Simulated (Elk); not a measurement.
## Cost against accuracy in the optics of BeSe

How far do the settings move the optical read-outs of BeSe? The cell comes from an older database entry, whose edges can differ from later determinations, mostly by under a per cent.

Program: Elk 11.2.3 (patched build). Level of theory: DFT, PBE, all-electron APW+lo, Dirac cores, scalar-relativistic bands, independent-particle optical response without local fields. Results are calculated unless marked as measured.

The database entry behind the starting cell differs from later determinations by our own check (about 1.3 % short), so it need not match the best structure at ambient conditions.

**1. Starting point**

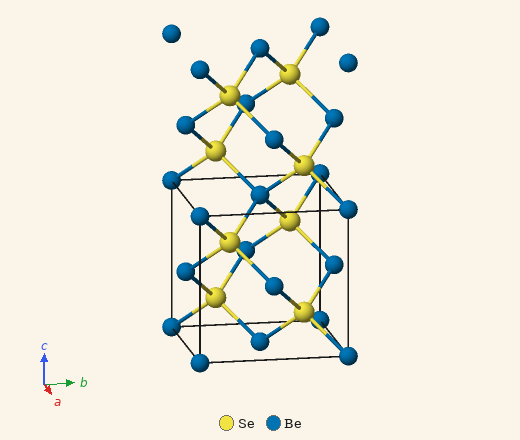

Start, viewed slightly off an axis; selenium yellow, beryllium blue. 1×1×2 cells are drawn. This picture shows the conventional cell, with its axes. Bonds to atoms that aren't drawn are left out. Some periodic images of atoms are drawn too.

**2. Ground state**

The self-consistent density comes first; it also tells whether there is a gap, which decides the occupations and the need for a Drude term.

This step: DFT, PBE, all-electron APW+lo, Dirac cores, scalar-relativistic bands, ground state (Elk 11.2.3 (patched build)).

Input file elk.in:

```
tasks
  0
  120

xctype
  20

nempty
  14

lorbcnd
  .true.

rgkmax
  7.0

swidth
  0.0018375

maxscl
  100

epsengy
  1e-05

sppath
  './'

avec
  0.000000000000 4.790455725926 4.790455725926
  4.790455725926 0.000000000000 4.790455725926
  4.790455725926 4.790455725926 0.000000000000

atoms
  2
  'Se.in'
  1
  0.750000000000 0.750000000000 0.750000000000   0.000 0.000 0.000
  'Be.in'
  1
  0.000000000000 0.000000000000 0.000000000000   0.000 0.000 0.000

ngridk
  12 12 12
```

Launch:

```sh
> OMP_NUM_THREADS=4 elk
```

Numbers of over 12 decimals in the logs are rounded to 6 here.

The program printed:

```text
┌─────────────────────────┐
│ Elk code version 11.2.3 │
└─────────────────────────┘

All units are atomic (Hartree, Bohr, etc.)

┌─────────────────────────────────────────────────┐
│ Ground-state run starting from atomic densities │
└─────────────────────────────────────────────────┘

Lattice vectors :
   0.000000000       4.790455726       4.790455726
   4.790455726       0.000000000       4.790455726
   4.790455726       4.790455726       0.000000000

Reciprocal lattice vectors :
 -0.6558024608      0.6558024608      0.6558024608
[...]
interstitial                :    2.689747515
 muffin-tins (core leakage)
  species : 1 (Se)
   atom 1                    :    32.55025581     (  0.8670385632E-04)
  species : 2 (Be)
   atom 1                    :    2.759996671     (  0.1434215273E-02)
 total in muffin-tins        :    35.31025249
 total calculated charge     :    37.99850430
 total charge                :    38.00000000
 error                       :   0.1495703507E-02

┌──────────────────────────────┐
│ Self-consistent loop stopped │
└──────────────────────────────┘

Warning : core states of species 2 leak from the muffin-tin :   0.1434215273E-02

Wrote STATE.OUT
[key lines of the parts left out:]
total energy                :     -2445.0638135298
```

It took 21 s on 4 threads of Arm Neoverse V1, shared host; peak memory 0.09 GiB.

This step gave:

```
total energy           : -2445 Ha
Fermi energy           : 5.783 eV
DOS at the Fermi level : 2.01e-9 states/eV/cell
gap on the k-mesh      : 2.536 eV
direct gap on the mesh : 4.698 eV
```

There is a gap, 2.54 eV on this mesh (points off the mesh can give less), so no carriers' term is needed.

**3. Independent particles**

With the density converged, the vertical transitions are summed over the zone.

This step: DFT, PBE, all-electron APW+lo, Dirac cores, scalar-relativistic bands, independent-particle optical response without local fields (Elk 11.2.3 (patched build)).

Changes to elk.in since step 2:

```diff
@@ -1,4 +1,6 @@
 tasks
-  0
-  120
+  121
+
+optcomp
+  1 1
 
@@ -17,9 +19,7 @@
 swidth
-  0.0018375
+  0.0055124
 
-maxscl
-  100
-
-epsengy
-  1e-05
+wplot
+  400 100 0
+  0.0 0.80849
```

Launch:

```sh
> OMP_NUM_THREADS=4 elk
```

The program printed:

```text
┌─────────────────────────────────┐
│ Elk code version 11.2.3 started │
└─────────────────────────────────┘

Info(readinput): the functional depends on the density's gradient
 muffin-tin radial points multiplied by    2.00000
 (not where nrmtscf is given)

┌────────────────────┐
│ Current task : 121 │
└────────────────────┘
Info(checkmt): changed muffin-tin radius of species 1 (Se) from   2.4000 to   2.3421
Info(checkmt): changed muffin-tin radius of species 2 (Be) from   1.8000 to   1.7566

Info(findsymcrys): atomic basis shift (lattice) :
  0.2500000000      0.2500000000      0.2500000000
See GEOMETRY.OUT for new atomic positions

Info(dielectric):
 dielectric tensor written to EPSILON_ij.OUT
 optical conductivity written to SIGMA_ij.OUT
 for components
  i = 1, j = 1

┌──────────────────┐
│ Elk code stopped │
└──────────────────┘
```

The job ended after 2.2 s (4 threads; peak memory 0.04 GiB; 8.6 s of CPU time).

Numbers from this step:

* electronic dielectric constant ε∞, mean over x, y and z (by symmetry where fewer were run): 6.494
* main peak of Im epsilon, first axis: 6.257 eV

The Im ε, E ∥ x has structure finer than the step of the table below, so its rows give means over 2 eV, whole bins alone (the curve runs from 0 to 21.9 eV). Peaks (eV: height): 6.3: 21.1.

Values under the direct gap are tails of Lorentzian lines. Im ε, E ∥ x against photon energy; means over each step:

```tsv
photon energy (eV)	Im ε, E ∥ x
2	0.0986
4	0.947
6	14.3
8	8.33
10	2.98
12	1.68
14	0.953
16	0.571
18	0.425
20	0.303
```

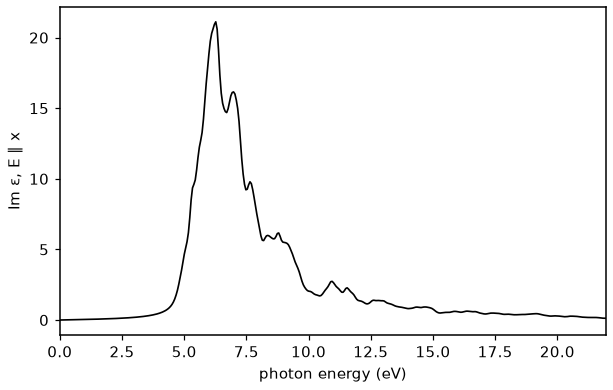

Im ε, E ∥ x against photon energy.

**4. RPA with local fields**

Local fields let the induced charge screen the field inside the cell, which as a rule lowers ε, most along directions where the density is uneven.

This step: DFT, PBE, all-electron APW+lo, Dirac cores, scalar-relativistic bands, RPA, optical limit (Elk 11.2.3 (patched build)).

Changes to elk.in since step 3:

```diff
@@ -1,3 +1,9 @@
 tasks
-  121
+  320
+
+fxctype
+  1
+
+gmaxrf
+  2.2
```

Launch:

```sh
> OMP_NUM_THREADS=4 elk
```

The program printed:

```text
┌─────────────────────────────────┐
│ Elk code version 11.2.3 started │
└─────────────────────────────────┘

Info(readinput): the functional depends on the density's gradient
 muffin-tin radial points multiplied by    2.00000
 (not where nrmtscf is given)

┌────────────────────┐
│ Current task : 320 │
└────────────────────┘
Info(checkmt): changed muffin-tin radius of species 1 (Se) from   2.4000 to   2.3421
Info(checkmt): changed muffin-tin radius of species 2 (Be) from   1.8000 to   1.7566

Info(findsymcrys): atomic basis shift (lattice) :
  0.2500000000      0.2500000000      0.2500000000
See GEOMETRY.OUT for new atomic positions

Info(tddftlr):
 Dielectric tensor written to EPSILON_TDDFT_ij.OUT
 Inverse written to EPSINV_TDDFT_ij.OUT
 Macroscopic part written to EPSM_TDDFT_ij.OUT
 for components
  i = 1, j = 1

 Faraday angle parameters Δδ and Δβ written to FARADAY.OUT
 MOKE Kerr angle written to KERR_TDDFT.OUT
 Magnetic linear dichroism (MLD) spectrum written to MLD.OUT

 Note that the q-vector is zero and therefore the head of the
 tensor is a 3 × 3 matrix and the wings are 3 × ngrf matrices

┌──────────────────┐
│ Elk code stopped │
└──────────────────┘
```

Wall time 4.9 min (4 threads); peak memory 0.11 GiB; 18 min of CPU time.

Read-outs, printed or worked out from the files:

| Property | Result |
| --- | --- |
| electronic dielectric constant ε∞, mean over x, y and z (by symmetry where fewer were run) | 5.635 |
| main peak of Im epsilon, first axis | 6.313 eV |

The runs together. Table of Im ε by photon energy; read off at these points:

```tsv
photon energy (eV)	base run	RPA with local fields
0.0	0	-
2.0	0.0913	0.0717
4.0	0.480	0.366
6.0	18.9	13.2
6.3	20.8	16.4
8.0	6.76	6.65
10.0	2.05	2.38
12.0	1.39	1.68
14.0	0.812	0.914
16.0	0.585	0.642
18.0	0.413	0.474
20.0	0.287	0.383
```

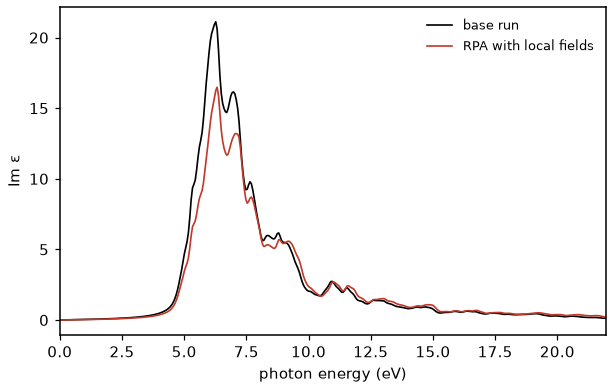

Im ε against photon energy.

ε∞ goes from 6.49 to 5.63 and the main peak goes from 6.26 to 6.31 eV, at 14 times the base run's time with the bands' step included (this step alone took 4.9 min, against 2.2 s).

**5. ALDA kernel**

ALDA on top of RPA lets exchange and correlation respond too.

This step: DFT, PBE, all-electron APW+lo, Dirac cores, scalar-relativistic bands, linear-response TDDFT with the ALDA kernel, optical limit (Elk 11.2.3 (patched build)).

Changes to elk.in since step 4:

```diff
@@ -4,3 +4,3 @@
 fxctype
-  1
+  3
```

Launch:

```sh
> OMP_NUM_THREADS=4 elk
```

The program printed:

```text
┌─────────────────────────────────┐
│ Elk code version 11.2.3 started │
└─────────────────────────────────┘

Info(readinput): the functional depends on the density's gradient
 muffin-tin radial points multiplied by    2.00000
 (not where nrmtscf is given)

┌────────────────────┐
│ Current task : 320 │
└────────────────────┘
Info(checkmt): changed muffin-tin radius of species 1 (Se) from   2.4000 to   2.3421
Info(checkmt): changed muffin-tin radius of species 2 (Be) from   1.8000 to   1.7566

Info(findsymcrys): atomic basis shift (lattice) :
  0.2500000000      0.2500000000      0.2500000000
See GEOMETRY.OUT for new atomic positions

Info(tddftlr):
 Dielectric tensor written to EPSILON_TDDFT_ij.OUT
 Inverse written to EPSINV_TDDFT_ij.OUT
 Macroscopic part written to EPSM_TDDFT_ij.OUT
 for components
  i = 1, j = 1

 Faraday angle parameters Δδ and Δβ written to FARADAY.OUT
 MOKE Kerr angle written to KERR_TDDFT.OUT
 Magnetic linear dichroism (MLD) spectrum written to MLD.OUT

 Note that the q-vector is zero and therefore the head of the
 tensor is a 3 × 3 matrix and the wings are 3 × ngrf matrices

┌──────────────────┐
│ Elk code stopped │
└──────────────────┘
```

The job ended after 4.9 min (4 threads; peak memory 0.11 GiB).

Read-outs, printed or worked out from the files:

| Item | Value |
| --- | --- |
| electronic dielectric constant ε∞, mean over x, y and z (by symmetry where fewer were run) | 6.036 |
| main peak of Im epsilon, first axis | 6.267 eV |

The runs together. Im ε against photon energy; read off at these points:

```tsv
photon energy (eV)	RPA with local fields	ALDA kernel
1.0	0.0305	0.0349
2.0	0.0717	0.0823
3.0	0.147	0.171
4.0	0.366	0.435
5.0	3.41	4.24
6.0	13.2	16.7
6.3	16.4	18.7
7.0	13.1	13.9
8.0	6.65	6.43
9.0	5.43	5.36
10.0	2.38	2.16
11.0	2.70	2.64
12.0	1.68	1.52
13.0	1.51	1.43
14.0	0.914	0.848
15.0	1.03	0.906
16.0	0.642	0.610
17.0	0.545	0.497
18.0	0.474	0.443
19.0	0.473	0.451
20.0	0.383	0.349
21.0	0.351	0.294
```

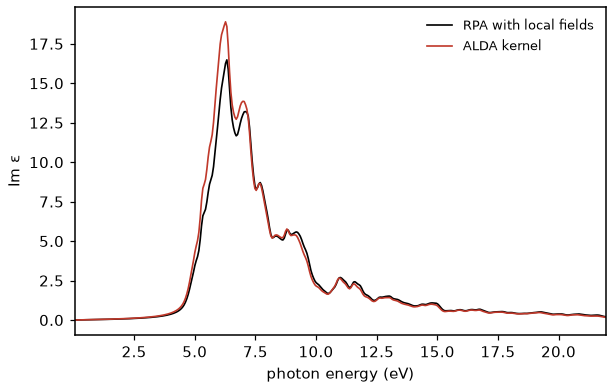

Im ε against photon energy.

Against “RPA with local fields”: ε∞ goes from 5.63 to 6.04 and the main peak goes from 6.31 to 6.27 eV, at about the same cost with the bands' step included (this step alone took 4.9 min, against 4.9 min).

**6. Runs side by side**

Times include the step that made the bands; memory is that of the last step alone.

Times are for 4 threads of Arm Neoverse V1, shared host. The series side by side:

```tsv
no.	run	electronic dielectric constant ε∞, mean over x, y and z (by symmetry where fewer were run)	main peak of Im epsilon, first axis (eV)	time	memory (GiB)
1	independent particles	6.494	6.257	23 s	0.04
2	RPA with local fields	5.635	6.313	5.2 min	0.11
3	ALDA kernel	6.036	6.267	5.2 min	0.11
```

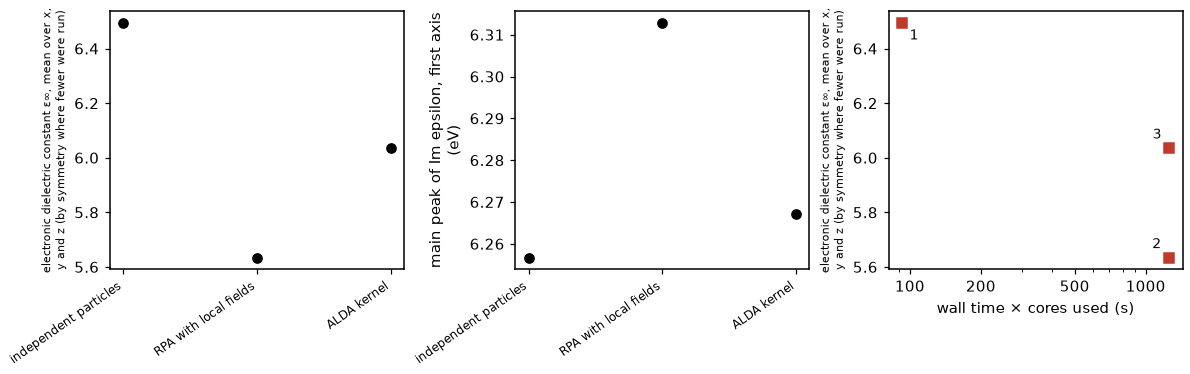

The series as plots; the last panel sets the first result against cost, with the runs numbered as in the table.

**7. Summary of results**

```
electronic dielectric constant ε∞, mean over x, y and z (by symmetry where fewer were run) (independent particles) : 6.49
main peak of Im epsilon, first axis                                                                                : 6.26 eV
```

In words: ε∞ moves most in “RPA with local fields” (-13 %) and “ALDA kernel, local fields included” (-7 %). On the mesh the gap is 2.54 eV and the least direct gap 4.70 eV, so on this mesh the band edges lie at different points. Across the runs of step 6 the electronic dielectric constant ε∞, mean over x, y and z (by symmetry where fewer were run) runs from 5.63 (RPA with local fields) to 6.49 (independent particles), while the wall time spans a factor of 14. In the base spectrum excitons and phonon-assisted transitions are missing, and so are local fields; PBE gaps are as a rule too small, which pulls the onset down and ε∞ up. The sum runs over mesh points, so small or evenly spaced maxima can still be ripples of the mesh.

[Machine, clock and banner lines and Python warnings are left out of the logs.]

[Logs are printed without paths, hosts, clocks, repeated set-up lines and the standing remarks that a program may print on its own settings, such as how far it seeks lower states.]

[Hosts, paths, dates, database ids (printed as entryN), source tags and the programs' standing remarks are cut or masked in the printed files.]
